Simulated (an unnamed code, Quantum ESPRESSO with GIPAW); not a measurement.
# Solid-state NMR of Na3YCl6 by GIPAW, part 2 of 2

The task is to compute NMR shifts of Na3YCl6 site by site and to simulate its spectra.

Quantum ESPRESSO with GIPAW; PBEsol.

So far. Step 3 (GIPAW: job nmr): An axis of order three or more runs through Y, Na(1) and Na(2), so two principal values coincide and the skew is ±1. In this run the largest span is that of Cl (site symmetry 1), with principal values 657.4, 666.9 and 935.6 ppm.

**4. Field gradients**

Level of this step: DFT, PBEsol, plane-wave PAW, default files, scalar-relativistic, field gradients (unnamed code).

23Na and 35Cl have a quadrupole moment, which couples to the field gradient and broadens the lines. The gradient is a property of the ground-state density and needs no response; it is taken from a second code that counts the whole PAW charge. C_Q = eQV_zz/h, with Q = 0.104 barn for 23Na, -0.08112 barn for 35Cl.

This step: DFT, PBEsol, plane-wave PAW, default files (PAW set soft_2), scalar-relativistic, field gradients (unnamed code), on the same atoms.

Input file input.yaml:

```yaml
crystal:
  lattice:
    - [3.5092624694, 2.0260736314, 6.1718414015]
    - [-3.5092624694, 2.0260736314, 6.1718414015]
    - [0.0, -4.0521472627, 6.1718414015]
  atoms:
    - { symbol: "Y", position: [0.0, 0.0, 0.0] }
    - { symbol: Cl, position: [0.8912326538, 0.6290829777, 0.2212612] }
    - { symbol: Cl, position: [0.6290829777, 0.2212612, 0.8912326538] }
    - { symbol: Cl, position: [0.2212612, 0.8912326538, 0.6290829777] }
    - { symbol: Cl, position: [0.7787388, 0.1087673462, 0.3709170223] }
    - { symbol: Cl, position: [0.3709170223, 0.7787388, 0.1087673462] }
    - { symbol: Cl, position: [0.1087673462, 0.3709170223, 0.7787388] }
    - { symbol: Na, position: [0.8009553589, 0.8009553589, 0.8009553589] }
    - { symbol: Na, position: [0.5, 0.5, 0.5] }
    - { symbol: Na, position: [0.1990446411, 0.1990446411, 0.1990446411] }
kpoints:
  mp_grid: { grid: [3, 3, 3] }
scf:
  occupations: { method: fixed }
hamiltonian:
  xc: pbesol
output:
  forces: false
  stress: false
  efg: { quadrupole_moments_barn: { Cl: -0.08112, Na: 0.104 } }
```

On the command line:

```console
$ dft run input.yaml --threads 4 --pin off --max-ram 8192MiB --backend cpu --events-out ev --progress --plain --runs-dir out
```

The program printed:

```text
[... set-up, SCF cycles and energies left out ...]
--- PAW observables at the nuclei: V_zz in 10²¹ V/m², potentials from the cell's mean, atoms counted from 1 ---
  atom   1  Y  V_zz =    -2.319384   η = 0.0000   by run symmetry: allowed
  atom   2  Cl V_zz =    +4.013437   η = 0.2313   by run symmetry: allowed   C_q = -7.8722 MHz
  atom   3  Cl V_zz =    +4.013437   η = 0.2313   by run symmetry: allowed   C_q = -7.8722 MHz
  atom   4  Cl V_zz =    +4.013437   η = 0.2313   by run symmetry: allowed   C_q = -7.8722 MHz
  atom   5  Cl V_zz =    +4.013437   η = 0.2313   by run symmetry: allowed   C_q = -7.8722 MHz
  atom   6  Cl V_zz =    +4.013437   η = 0.2313   by run symmetry: allowed   C_q = -7.8722 MHz
  atom   7  Cl V_zz =    +4.013437   η = 0.2313   by run symmetry: allowed   C_q = -7.8722 MHz
  atom   8  Na V_zz =    +0.386734   η = 0.0000   by run symmetry: allowed   C_q = +0.9725 MHz
  atom   9  Na V_zz =    +0.079029   η = 0.0000   by run symmetry: allowed   C_q = +0.1987 MHz
  atom  10  Na V_zz =    +0.386734   η = 0.0000   by run symmetry: allowed   C_q = +0.9725 MHz
[the lines on potentials at the nuclei are left out]
```

Wall time 0.63 s (4 threads of AMD EPYC 9R45, shared host); peak memory 0.72 GiB.

The same from gipaw.x, job efg, which warns that it leaves out the neighbours' augmentation charge. V_zz in 10²¹ V/m²:

```csv
site,unnamed code,gipaw.x,"η_Q, first","η_Q, second"
Y,-2.319,-2.095,0.00,0.00
Cl,4.013,3.656,0.23,0.29
Na(1),0.387,0.206,0.00,0.00
Na(2),0.079,-0.059,0.00,0.00
```

Among gradients over 0.05 the ratio is farthest from one on Na(2), even in sign; the first column is used below.

Among nuclei of half-integer spin the second-order effect is largest for 35Cl on Cl (spin 3/2, C_Q -7.87 MHz): at 9.4 T it moves the centre of gravity of the MAS line by -1023 ppm from δ_iso, and by a quarter of that at twice the field, by δ_Q = −(3/40)(C_Q/ν0)²(1 + η²/3)[I(I+1) − 3/4]/[I²(2I−1)²] × 10⁶ ppm with ν0 = 39.3 MHz. A line so broad is out of reach of MAS and is recorded static.

**5. NMR parameters by site**

Spectra are read against a reference compound, and shifts rise as shieldings fall. A slope other than one corrects for the functional's tendency to overstate or understate differences of shielding.

To turn shieldings into shifts, lines fitted to measured solids are used. 23Na: δ = (539.3 − σ), zero at aqueous Na+, fitted to 4 measured values, from Na2Si2O5, NaCl, NaF and NaI, with a scatter of 2.1 ppm r.m.s., on σ without the shape term; 35Cl: δ = (909.6 − σ) / 1.084, zero at aqueous Cl-, fitted to 5 measured values, from AlCl3, CuCl, KCl, LiCl and NaCl, with a scatter of 4.3 ppm r.m.s., with σ taken with the shape term of a sphere (8.0 ppm here). Kinds of site that fitted badly were split off after the misses were seen, so the scatter is that of the points kept.

Covalently bonded atoms count as neighbours within 1.18 times the sum of their radii. Otherwise a cation's neighbours lie within 1.2 times its shortest bond (1.3 for large cations, each anion's radius taken off where they differ), and an anion's are the cations that count it.

```csv
site,atom no.,atoms in cell,surroundings,bonds (Å),δ_iso (ppm),C_Q (MHz),η_Q
Y,1,1,YCl6,2.623,-,-,-
Cl,2,6,bound to YNa3,2.62 to 2.95,136.8,-7.87,0.23
Na(1),8,2,NaCl6,2.74 to 2.95,-3.9,0.97,0.00
Na(2),9,1,NaCl6,2.800,-3.8,0.20,0.00
```

The 2 Na sites spread over 0.1 ppm in shielding, from Na(2) (least shielded) to Na(1).

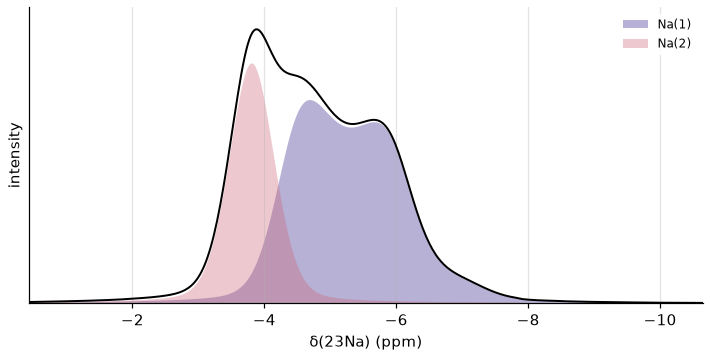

Simulated spectrum: 23Na fast MAS, 11.7 T (131.8 MHz), central transition to second order, lines broadened by 0.8 ppm; rigid lattice, with dipolar and J couplings and satellite transitions left out. Most prominent maxima (ppm: height): -3.89: 1.00.

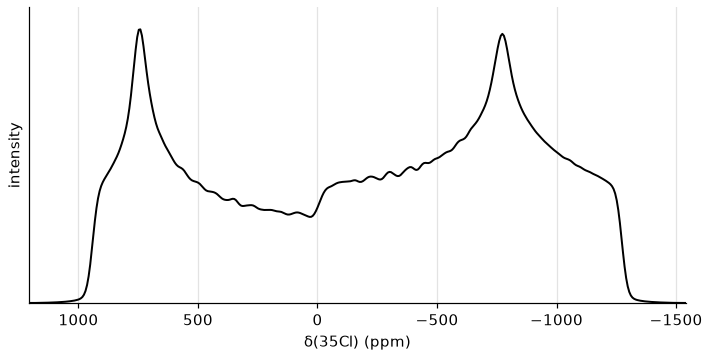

Simulated spectrum: 35Cl static powder, 16.4 T (68.5 MHz), central transition to second order, lines broadened by 44 ppm; rigid lattice, with dipolar and J couplings and satellite transitions left out. Most prominent maxima (ppm: height): 741: 1.00, -773: 0.98.

**6. Outcome**

```
23Na shift                       : -3.8, -3.9 ppm
23Na size of C_Q                 : 0.20, 0.97 MHz
35Cl shift                       : 136.8 ppm
35Cl size of C_Q                 : 7.87 MHz
89Y shielding without shape term : 2048.3 ppm
```

**Reading.** 23Na has 2 sites, in the ratio 1:2: Na(2) (NaCl6) at a shift of -3.8 and Na(1) (NaCl6) at a shift of -3.9 ppm. The closest two lie 0.15 ppm apart, less than the scatter of the reference line; errors within one crystal cancel in part, but their order is not certain. 35Cl has one site (bound to YNa3), with isotropic shift 136.8 ppm and C_Q -7.87 MHz. No sound run at another cutoff or mesh is at hand, so convergence rests on the f-sum rule and on experience with these files. The scalar-relativistic files are used with non-relativistic response operators, which weighs most on the heavy atoms' own shieldings. This build of gipaw.x prints that it is not audited and that its numbers are no references by themselves. It also reports spline_ps as false although the input sets it; why was not traced. Without spin-orbit coupling, gradients at and beside the heavy atoms are unsure. The sphere term behind these shifts is unreliable in hexagonal and trigonal cells, by up to a few ppm.

[Banner, clock, file and message-heading lines were taken out of the pw.x and gipaw.x logs.]

[Logs are printed without paths, hosts, clocks, repeated set-up lines and the standing remarks that a program may print on its own settings, such as how far it seeks lower states.]

[Hosts, paths, dates, database ids (printed as entryN), source tags and the programs' standing remarks are cut or masked in the printed files.]

[Where no reference line passes its bar on scatter, no shift is given, so a measured shift of this compound may stand uncompared.]

[This study's Quantum ESPRESSO runs used a patched development version (8.0dev).]
